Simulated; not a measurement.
**C₄H₁₁N: single points with varied inputs**

Aim: run C₄H₁₁N under a spread of inputs, and see what each costs and gives.

Method: the settings change from run to run; program: unnamed code, Gaussian basis.

## (1) The relaxed structure

An earlier PBE0-D4 in a triple-zeta def2 set relaxation fixed the geometry.

SMILES `CCC(C)N`, 16 atoms, charge 0, spin multiplicity 1.

Atoms are counted from 1 here; the program's logs count them from 0.

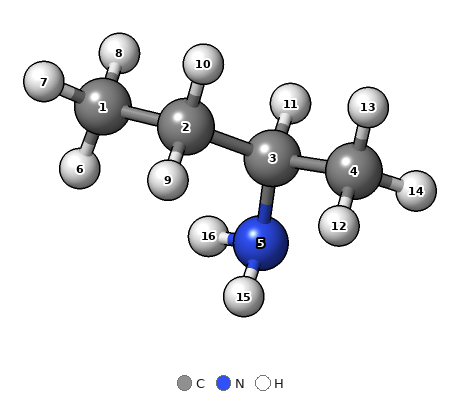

The geometry (carbon grey, nitrogen blue, hydrogen white); atoms are numbered from 1 in the order of the file.

## (2) revPBE/def2-SVPD

File in.yaml:

```yaml
crystal:
  periodic: [false, false, false]
  atoms:
    - {symbol: C, position_ang: [-0.308857, 1.857523, -0.621985]}
    - {symbol: C, position_ang: [0.560324, 0.712433, -0.134232]}
    - {symbol: C, position_ang: [-0.139580, -0.648215, -0.138548]}
    - {symbol: C, position_ang: [0.817803, -1.749893, 0.276684]}
    - {symbol: N, position_ang: [-1.331249, -0.727585, 0.696497]}
    - {symbol: H, position_ang: [-1.178551, 2.009383, 0.023037]}
    - {symbol: H, position_ang: [0.245592, 2.798227, -0.639639]}
    - {symbol: H, position_ang: [-0.674713, 1.670357, -1.636125]}
    - {symbol: H, position_ang: [0.913134, 0.918631, 0.884730]}
    - {symbol: H, position_ang: [1.457294, 0.645578, -0.760605]}
    - {symbol: H, position_ang: [-0.469333, -0.850224, -1.166575]}
    - {symbol: H, position_ang: [1.161775, -1.590512, 1.304454]}
    - {symbol: H, position_ang: [1.699648, -1.771841, -0.367400]}
    - {symbol: H, position_ang: [0.325220, -2.722348, 0.233821]}
    - {symbol: H, position_ang: [-1.089546, -0.544946, 1.664936]}
    - {symbol: H, position_ang: [-2.011964, -0.029267, 0.425249]}
basis:
  gaussian: {orbitals: def2-SVPD}
hamiltonian: {xc: {name: revPBE}}
output: {forces: true}
```

Started as:

```bash
$ dft run in.yaml --threads 4 --pin off --events-out ev --progress --plain --max-ram 10444MiB
```

The program printed, shortened:

```text
Functional definition: revPBE
  name "revPBE"
  cite "Zhang & Yang, Phys. Rev. Lett. 80, 890 (1998) doi:10.1103/PhysRevLett.80.890"
  cite "Perdew, Burke & Ernzerhof, Phys. Rev. Lett. 77, 3865 (1996) doi:10.1103/PhysRevLett.77.3865"
[...]
1555 factors; their error is unknown
[...]
mean field -5812.12371213 eV, -213.5916068220 hartree, gradient 1.6e-5 eV, S^2 0.000000; 0 other end points of the search recorded, 0 dependent functions left out
[...]
reference -5812.12377522 eV, -213.5916091403 hartree; 21, 21 occupied and 167, 167 virtual orbitals, 1555 factors
Total energy: -5812.12377522 eV, -213.5916091403 hartree
Atom 0 at    -0.308857     1.857523    -0.621985 Å, force     0.053938     0.056267    -0.016137 eV/Å
Atom 1 at     0.560324     0.712433    -0.134232 Å, force    -0.050152     0.129807    -0.056004 eV/Å
Atom 2 at    -0.139580    -0.648215    -0.138548 Å, force     0.084370    -0.070553     0.047867 eV/Å
Atom 3 at     0.817803    -1.749893     0.276684 Å, force     0.050988    -0.108032    -0.030893 eV/Å
Atom 4 at    -1.331249    -0.727585     0.696497 Å, force    -0.274478    -0.419831    -0.061094 eV/Å
Atom 5 at    -1.178551     2.009383     0.023037 Å, force    -0.398485     0.097807     0.279737 eV/Å
Atom 6 at     0.245592     2.798227    -0.639639 Å, force     0.240831     0.441512    -0.011602 eV/Å
Atom 7 at    -0.674713     1.670357    -1.636125 Å, force    -0.171259    -0.062827    -0.463255 eV/Å
Atom 8 at     0.913134     0.918631     0.884730 Å, force     0.181871     0.097479     0.433885 eV/Å
Atom 9 at     1.457294     0.645578    -0.760605 Å, force     0.416386    -0.011083    -0.267762 eV/Å
Atom 10 at    -0.469333    -0.850224    -1.166575 Å, force    -0.154375    -0.100160    -0.462524 eV/Å
Atom 11 at     1.161775    -1.590512     1.304454 Å, force     0.168039     0.044513     0.450098 eV/Å
Atom 12 at     1.699648    -1.771841    -0.367400 Å, force     0.410993    -0.037127    -0.277941 eV/Å
Atom 13 at     0.325220    -2.722348     0.233821 Å, force    -0.196801    -0.457489    -0.014706 eV/Å
Atom 14 at    -1.089546    -0.544946     1.664936 Å, force     0.050291     0.078783     0.531836 eV/Å
Atom 15 at    -2.011964    -0.029267     0.425249 Å, force    -0.412159     0.320935    -0.081505 eV/Å
Dipole moment:     0.105853     0.235473     0.006373 e Å
```

It took 2.2 s on 4 threads of Intel Xeon Platinum 8375C at 2.90GHz, shared host.

Largest force 0.540 eV/Å, dipole 1.24 D.

## (3) wB97/STO-3G

Options: atoms shaken by 0.08 Å, density fitting with cc-pVTZ-jkfit, the search for lower states set to full.

File in.yaml:

```yaml
crystal:
  periodic: [false, false, false]
  atoms:
    - {symbol: C, position_ang: [-0.341085, 1.963385, -0.818953]}
    - {symbol: C, position_ang: [0.540754, 0.617384, -0.207495]}
    - {symbol: C, position_ang: [-0.116611, -0.723842, -0.155493]}
    - {symbol: C, position_ang: [0.934617, -1.689472, 0.317750]}
    - {symbol: N, position_ang: [-1.379264, -0.586428, 0.710487]}
    - {symbol: H, position_ang: [-1.218290, 1.962225, 0.017700]}
    - {symbol: H, position_ang: [0.323253, 2.903507, -0.718749]}
    - {symbol: H, position_ang: [-0.638843, 1.711968, -1.619409]}
    - {symbol: H, position_ang: [0.782347, 0.791244, 0.878271]}
    - {symbol: H, position_ang: [1.337784, 0.651846, -0.785971]}
    - {symbol: H, position_ang: [-0.438915, -0.712167, -1.188392]}
    - {symbol: H, position_ang: [1.203571, -1.549879, 1.229963]}
    - {symbol: H, position_ang: [1.758199, -1.736270, -0.321827]}
    - {symbol: H, position_ang: [0.237129, -2.696780, 0.206952]}
    - {symbol: H, position_ang: [-1.130020, -0.691144, 1.563095]}
    - {symbol: H, position_ang: [-1.960374, -0.024516, 0.478274]}
basis:
  gaussian: {orbitals: STO-3G, fitting: {mean_field: cc-pVTZ-jkfit}}
hamiltonian: {xc: {name: wB97}}
scf: {lower_state_search: full}
```

Same command.

The program printed, shortened:

```text
Functional definition: wB97
  name "wB97"
  cite "Chai & Head-Gordon, J. Chem. Phys. 128, 084106 (2008) doi:10.1063/1.2834918"
  cite "Becke, J. Chem. Phys. 107, 8554 (1997) doi:10.1063/1.475007"
[...]
  # The coefficients of nought are those of the uniform gas.
[...]
      + integral(e_c_pw_opposite_spin*poly(b97_u_opposite, 1, cos1, cos2, cos3, cos4))
725 factors; integrals over basis functions are off by at most 8.3e-4 eV
725 factors; integrals over basis functions are off by at most 3.5e-7 eV
[...]
mean field -5740.16083788 eV, -210.9470199714 hartree, gradient 2.8e-5 eV, S^2 0.000000; 0 other end points of the search recorded, 0 dependent functions left out
reference -5740.16083096 eV, -210.9470197169 hartree; 21, 21 occupied and 15, 15 virtual orbitals, 725 factors
Total energy: -5740.16083096 eV, -210.9470197169 hartree
```

It took 1.3 s on 4 threads of Intel Xeon Platinum 8375C at 2.90GHz, shared host.

## (4) BHLYP/pcseg-2

Set apart from the defaults: D4 dispersion.

File in.yaml:

```yaml
crystal:
  periodic: [false, false, false]
  atoms:
    - {symbol: C, position_ang: [-0.308857, 1.857523, -0.621985]}
    - {symbol: C, position_ang: [0.560324, 0.712433, -0.134232]}
    - {symbol: C, position_ang: [-0.139580, -0.648215, -0.138548]}
    - {symbol: C, position_ang: [0.817803, -1.749893, 0.276684]}
    - {symbol: N, position_ang: [-1.331249, -0.727585, 0.696497]}
    - {symbol: H, position_ang: [-1.178551, 2.009383, 0.023037]}
    - {symbol: H, position_ang: [0.245592, 2.798227, -0.639639]}
    - {symbol: H, position_ang: [-0.674713, 1.670357, -1.636125]}
    - {symbol: H, position_ang: [0.913134, 0.918631, 0.884730]}
    - {symbol: H, position_ang: [1.457294, 0.645578, -0.760605]}
    - {symbol: H, position_ang: [-0.469333, -0.850224, -1.166575]}
    - {symbol: H, position_ang: [1.161775, -1.590512, 1.304454]}
    - {symbol: H, position_ang: [1.699648, -1.771841, -0.367400]}
    - {symbol: H, position_ang: [0.325220, -2.722348, 0.233821]}
    - {symbol: H, position_ang: [-1.089546, -0.544946, 1.664936]}
    - {symbol: H, position_ang: [-2.011964, -0.029267, 0.425249]}
basis:
  gaussian: {orbitals: pcseg-2}
hamiltonian: {xc: {name: BHLYP}, dispersion: d4}
output: {forces: true}
```

Launched as before.

The program printed, shortened:

```text
Functional definition: BHLYP
  name "BHLYP"
  cite "Becke, J. Chem. Phys. 98, 1372 (1993) doi:10.1063/1.464304"
  cite "Becke, Phys. Rev. A 38, 3098 (1988) doi:10.1103/PhysRevA.38.3098"
  cite "Lee, Yang & Parr, Phys. Rev. B 37, 785 (1988) doi:10.1103/PhysRevB.37.785"
[...]
1476 factors; their error is unknown
[...]
mean field -5816.25558090 eV, -213.7434501985 hartree, gradient 5.7e-5 eV, S^2 0.000000; 0 other end points of the search recorded, 0 dependent functions left out
[...]
reference -5816.25579450 eV, -213.7434580483 hartree; 21, 21 occupied and 283, 283 virtual orbitals, 1476 factors
Total energy: -5816.56405120 eV, -213.7547862730 hartree
Atom 0 at    -0.308857     1.857523    -0.621985 Å, force    -0.162031     0.215962    -0.080138 eV/Å
Atom 1 at     0.560324     0.712433    -0.134232 Å, force     0.257350    -0.002757     0.116847 eV/Å
[...]
Atom 6 at     0.245592     2.798227    -0.639639 Å, force    -0.154415    -0.278500     0.005379 eV/Å
Atom 7 at    -0.674713     1.670357    -1.636125 Å, force     0.108143     0.052045     0.296853 eV/Å
Atom 8 at     0.913134     0.918631     0.884730 Å, force    -0.107666    -0.045415    -0.305106 eV/Å
Atom 9 at     1.457294     0.645578    -0.760605 Å, force    -0.282405     0.015643     0.186488 eV/Å
Atom 10 at    -0.469333    -0.850224    -1.166575 Å, force     0.106222     0.063209     0.332183 eV/Å
Atom 11 at     1.161775    -1.590512     1.304454 Å, force    -0.100525    -0.052944    -0.296308 eV/Å
Atom 12 at     1.699648    -1.771841    -0.367400 Å, force    -0.261325     0.004577     0.186347 eV/Å
Atom 13 at     0.325220    -2.722348     0.233821 Å, force     0.155289     0.290733     0.009775 eV/Å
Atom 14 at    -1.089546    -0.544946     1.664936 Å, force    -0.141411    -0.098566    -0.402271 eV/Å
Atom 15 at    -2.011964    -0.029267     0.425249 Å, force     0.275205    -0.340479     0.137504 eV/Å
Dipole moment:     0.116381     0.254802     0.007549 e Å
```

Run time: 5 s. Hardware: 4 threads of Intel Xeon Platinum 8375C at 2.90GHz, shared host; peak memory 0.97 GiB.

Largest force 0.546 eV/Å, dipole 1.35 D.

## (5) CCSDT/STO-3G

Set apart from the defaults: charge +1, multiplicity 2.

in.yaml, as its differences from that of step 4:

```diff
@@ -20,4 +20,6 @@
 basis:
-  gaussian: {orbitals: pcseg-2}
-hamiltonian: {xc: {name: BHLYP}, dispersion: d4}
-output: {forces: true}
+  gaussian: {orbitals: STO-3G}
+total_charge: 1
+magnetization: {spin_polarized: true, initial_magnetization: 1}
+hamiltonian: {xc: {name: HF}}
+correlation: {method: ccsdt}
```

Launched as before.

The program printed, shortened:

```text
Functional definition: HF
  name "HF"
  cite "Fock, Z. Phys. 61, 126 (1930) doi:10.1007/BF01340294"
  parent pbe
[...]
777 factors; integrals over basis functions are off by at most 2.7e-8 eV
[...]
mean field -5701.91485560 eV, -209.5415060465 hartree, gradient 1.5e-6 eV, S^2 0.759131; 0 other end points of the search recorded, 0 dependent functions left out
5 core orbitals not correlated: weight in the atoms' cores, before any rotation towards them, 1.000 or more for the frozen orbitals, at most 0.000 for the correlated occupied ones
reference -5701.91485560 eV, -209.5415060465 hartree; 16, 15 occupied and 15, 16 virtual orbitals, 777 factors
second order -6.71889942 eV of doubles, -0.00000000 eV of singles
cycle   1  -8.20099211 eV  change    -1.5e0 eV  update   9.0e-2
[...]
cycle  15  -9.06087910 eV  change   -3.3e-6 eV  update   2.7e-6
Total energy: -5710.97573470 eV, -209.8744872119 hartree
```

It took 25 s on 4 threads of Intel Xeon Platinum 8375C at 2.90GHz, shared host; peak memory 0.55 GiB.

⟨S²⟩ 0.759, T1 0.013.

## (6) r2SCAN0/aug-cc-pVDZ

Set apart from the defaults: D4 dispersion, the search for lower states set to light.

in.yaml, as its differences from that of step 5:

```diff
@@ -20,6 +20,4 @@
 basis:
-  gaussian: {orbitals: STO-3G}
-total_charge: 1
-magnetization: {spin_polarized: true, initial_magnetization: 1}
-hamiltonian: {xc: {name: HF}}
-correlation: {method: ccsdt}
+  gaussian: {orbitals: aug-cc-pVDZ}
+hamiltonian: {xc: {name: r2SCAN0}, dispersion: d4}
+scf: {lower_state_search: light}
```

Same command.

The program printed, shortened:

```text
Functional definition: r2SCAN0
  name "r2SCAN0"
  cite "Bursch, Neugebauer, Ehlert & Grimme, J. Chem. Phys. 156, 134105 (2022) doi:10.1063/5.0086040"
  cite "Furness, Kaplan, Ning, Perdew & Sun, J. Phys. Chem. Lett. 11, 8208 (2020) doi:10.1021/acs.jpclett.0c02405"
  cite "Furness, Kaplan, Ning, Perdew & Sun, J. Phys. Chem. Lett. 11, 9248 (2020) doi:10.1021/acs.jpclett.0c03077"
  parent r2scan
[...]
1884 factors; their error is unknown
[...]
mean field -5814.40270619 eV, -213.6753583089 hartree, gradient 5.0e-5 eV, S^2 0.000000; 0 other end points of the search recorded, 0 dependent functions left out
reference -5814.40273227 eV, -213.6753592673 hartree; 21, 21 occupied and 193, 193 virtual orbitals, 1884 factors
Total energy: -5814.48940317 eV, -213.6785443641 hartree
```

Run time: 5 s. Hardware: 4 threads of Intel Xeon Platinum 8375C at 2.90GHz, shared host; peak memory 0.5 GiB.

[end of part 1 of 2]
